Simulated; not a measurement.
**Run report: TaN, single-point calculation**

System: TaN (2 atoms in the cell).
Method: DFT PBEsol, scalar-relativistic, plane waves, PAW, no spin polarisation.

The structure derives from an entry of the Crystallography Open Database. It belongs to a series of runs on one base structure; here: band edges of the strained film's bulk. Figures and captions count atoms from 1; the log counts them from 0 in places.

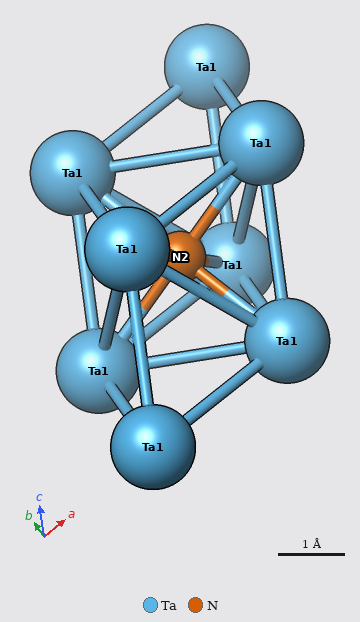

**Figure 1.** The input geometry (ball-and-stick view of the reduced cell, seen at an oblique angle; atoms are numbered from 1 in the order of the input). Near neighbours in the crystal (not all of them lie inside the picture): Ta has 6 N at 2.19 to 2.20 Å and 12 Ta at 3.07 to 3.14 Å; N has 6 Ta at 2.19 to 2.20 Å.

### Input file
```yaml
crystal:
  lattice:
    - [3.1393031393, -3.69e-08, -0.0006334289]
    - [-1.5696516016, 2.7187163241, 0.0]
    - [1.5691506159, 0.9059495305, 2.4746518319]
  atoms:
    - { symbol: Ta, position: [0.0, 0.0, 0.0] }
    - { symbol: "N", position: [0.0, 0.5, 0.5] }
basis:
  ecutwfc: 420
kpoints:
  mp_grid: { grid: [12, 12, 14] }
hamiltonian:
  xc: pbesol
scf:
  occupations: { method: gaussian, width: 0.1 }
output:
  forces: true
  stress: true
  eigenvalues: true
```

Run on 2 threads of Arm Neoverse V2, 128 GiB of memory available, shared host.

Command:
```bash
dft run input.yaml --threads 2 --pin off --max-ram 5120MiB --backend cpu --events-out ev --progress --plain --runs-dir out
```

### Output
```
Engine: dft, aarch64-unknown-linux-gnu
Pseudopotentials: kind: paw
Pseudopotential: Ta, paw, valence charge 13, recommended cutoff 420 eV (normal), Ta.paw
Pseudopotential: N, paw, valence charge 5, recommended cutoff 420 eV (normal), N.paw
Functional definition: PBEsol
  exchange = pbesol_x
  correlation = pbesol_c
Crystal: 2 atoms, lattice volume = 21.124 Å³
Basis set: ecut = 420 eV, 411 PW (Γ), exchange–correlation on 48×48×48 points (8 copies of the dense FFT grid, shifted against one another)
Bands: 13, of which v1, the nominal top of the filled ones, is band 9 counted from 1 (8 counted from 0)
Symmetry: 4 space group operations
Space group: C2/m (ITA 12), of the structure as read, at distance tolerance 2.8e-5 Å
k-points: 554 of 2016
Non-local potential: Ta, projectors of the file, l = 0: 3, l = 1: 2, l = 2: 2, l = 3: 1
Non-local potential: N, projectors of the file, l = 0: 2, l = 1: 2, l = 2: 1
PAW form: soft (Blöchl's): semilocal exchange-correlation on the pseudo side does not see the compensation charge
PAW frozen core: Ta, regenerated for the run's functional, and the local potential with it (the file was generated under x = pbe(κ = 0.804, μ = 0.2195149727645171), c = pbe(β = 0.06672455060314922))
PAW frozen core: N, regenerated for the run's functional, and the local potential with it (the file was generated under x = pbe(κ = 0.804, μ = 0.2195149727645171), c = pbe(β = 0.06672455060314922))
PAW one-centre angular grid: Ta, 590 points (default); XC on 64 Gauss nodes
PAW one-centre angular grid: N, 110 points (default); XC on 64 Gauss nodes
Initial density: superposition of atomic densities (neutral atoms: chi_scale 0, normalization atom), corrected by the library's trained network
Initial wavefunctions: pseudopotential atomic-orbital guess
Functional: x = pbesol(κ = 0.804, μ = 0.12345679012345678), c = pbesol(β = 0.046)
SCF iter   1: F=—  HF=-10187.065274 eV  |F-HF|=—  |Δ(HF+E_count)|=         —  Δρ=1.41e-2  dr2=4.31e-2  ethr=1.77e-3  ⟨swp⟩=5.6  Hψ=84997  notcnv=0  defer=367
automatic band count: the SCF goes on with 17 bands, as 13 were too few: the levels above may hold too much charge
preconditioner: auto → none  [metal: Δε(μ)=0.006 eV  Ē_g=15.540 eV  σ=0.100 eV  W_gap=0.03  n_scr=8 (ndim 8)  ℏωp=25.5 eV  f_vac=0.000  D(μ)=0.86/eV (n_scr^D=8)  sad-step TF]
SCF iter   2: F=—  HF=-10187.059221 eV  |F-HF|=—  |Δ(HF+E_count)|=   6.05e-3  Δρ=9.19e-3  dr2=2.00e-2  ethr=2.40e-4  ⟨swp⟩=1.0  Hψ=13850  notcnv=0  defer=367
SCF iter   3: F=—  HF=-10187.054415 eV  |F-HF|=—  |Δ(HF+E_count)|=   4.81e-3  Δρ=8.92e-4  dr2=1.24e-4  ethr=1.11e-4  ⟨swp⟩=2.1  Hψ=9881  notcnv=0  defer=368
SCF iter   4: F=—  HF=-10187.054349 eV  |F-HF|=—  |Δ(HF+E_count)|=   6.61e-5  Δρ=1.12e-4  dr2=3.29e-6  ethr=6.91e-7  ⟨swp⟩=2.4  Hψ=12734  notcnv=0  defer=368
SCF iter   5: F=—  HF=-10187.054347 eV  |F-HF|=—  |Δ(HF+E_count)|=   1.86e-6  Δρ=1.47e-5  dr2=1.88e-8  ethr=1.83e-8  ⟨swp⟩=2.8  Hψ=12330  notcnv=0  defer=368
SCF iter   6: F=-10187.054347 eV  HF=-10187.054347 eV  |F-HF|=2.44e-10  |Δ(HF+E_count)|=   3.17e-9  Δρ=1.91e-6  dr2=1.44e-10  ethr=1.05e-10  ⟨swp⟩=6.0  Hψ=41022  notcnv=0
SCF 1 converged in 6 iterations: F = -10187.054347 eV  dr2 = 1.44e-10
  greatest PAW one-centre occupation: 1.000 electrons in one spin orbital (limit 2), on the Ta atom at site 0 (counted from 0), in its partial waves of l = 0
SCF converged after 6 iterations
Free energy (F): -10187.054347 eV
Harris-Foulkes:  -10187.054347 eV  (|F-HF|=2.44e-10)
Internal energy: -10187.049980 eV  (E = F + TS)
E sigma→0 (E₀):  -10187.052164 eV
Entropy (-TS):   -0.004367 eV (-2.183 meV/atom)
Fermi energy:    21.677782 eV
--- Per-component energies (eV) ---
  E_band       = -44.141220
  E_kinetic    = 500.945008
  E_local      = -580.247359  (includes V_loc(G=0)·N_el)
  E_nonlocal   = 62.836212
  E_hartree    = 194.737848
  E_xc         = -278.218577
  E_vxc        = -282.111258  (∫ρ·V_xc dr)
  E_paw        = -8395.493265  (= ΣΔE_a)
  E_vpaw       = -135.039707  (= ΣTr[D̂ρ^β])
  E_aug_tail   = 0.000202  (compensation charges beyond the density's cutoff)
  E_ewald      = -1691.851794
  E_core_change = 0.241745  (= ΣΔE_core)
  E_smearing   = -0.004367  (= −TS)
  E_closure    = 0.000000  (closes the sum)
  Σ components = -10187.054347   (vs F -10187.054347, Δ=0.00e0)
--- Forces (eV/Å), atoms counted from 1 ---
  atom   1  Ta     0.00000000     0.00000000     0.00000000
  atom   2  N      0.00000000     0.00000000     0.00000000
  max |Σ_I F_I| component: 0.00e0 eV/Å
--- Stress (GPa, compression-positive) ---
       -4.407004       0.058881      -0.040494
        0.058881      -4.474995      -0.023379
       -0.040494      -0.023379      -0.033208
  P = ⅓ Tr σ = -2.9717 GPa (-29.717 kbar)
--- Band table (eV; the first three rows and the last of 554) ---
  k-point 0: bands = ["-47.7097", "-13.9810", "-13.9792", "-13.9057", "2.8465", "17.8129", "17.8131", "18.0071", "19.3489", "19.3495", "19.9023", "21.7465", "21.7504", "23.3058", "30.8411", "45.7462", "45.7526"]
  k-point 1: bands = ["-47.7063", "-13.9862", "-13.9845", "-13.9563", "2.9760", "17.3587", "17.3590", "17.4131", "19.5516", "19.5520", "20.0496", "22.2844", "22.2884", "23.7189", "31.2870", "44.5233", "44.9461"]
  k-point 2: bands = ["-47.6969", "-14.0956", "-14.0007", "-13.9991", "3.3458", "16.1801", "16.4792", "16.4800", "20.0397", "20.0399", "20.2780", "23.5137", "23.5183", "24.6873", "32.4746", "42.0403", "43.0750"]
  k-point 553: bands = ["-47.6531", "-14.8434", "-14.0448", "-14.0062", "5.9141", "11.2300", "13.9564", "14.3061", "23.2614", "23.3084", "24.1890", "25.5253", "29.1607", "29.3137", "33.2566", "33.4171", "34.1153"]
```

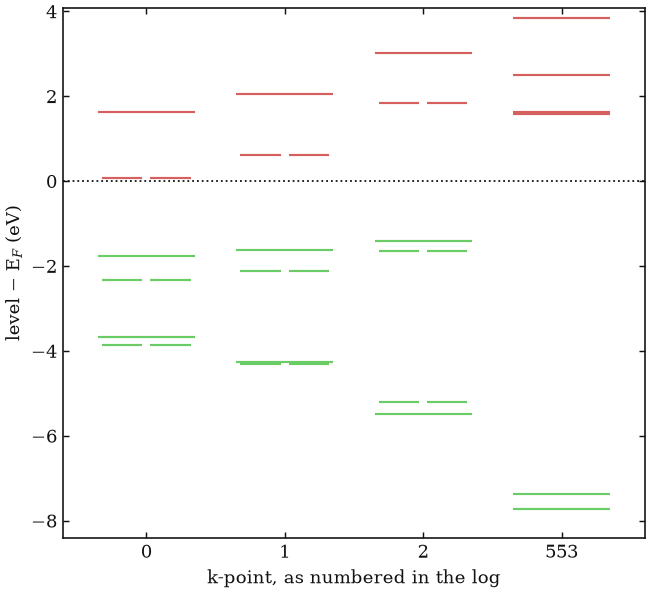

**Figure 2.** Kohn–Sham levels near the Fermi level (dotted) at the few k-points that the log prints; levels within 0.02 eV of each other stand side by side. The system is metallic on the full mesh.

### Results in brief

```tsv
quantity	value
outcome	converged
space group (tolerance 0.01 Å)	R-3m (166)
electrons treated	18
free energy	−10187.0543 eV
Fermi energy	21.678 eV
gap on the k-point mesh	none (metallic)
pressure	−2.97 GPa
largest force (length of the vector)	under 0.001 eV/Å
wall time	6.1 s (CPU time 12 s)
peak memory	0.45 GiB
```

### Notes

Spin–orbit coupling is left out, which matters for Ta.
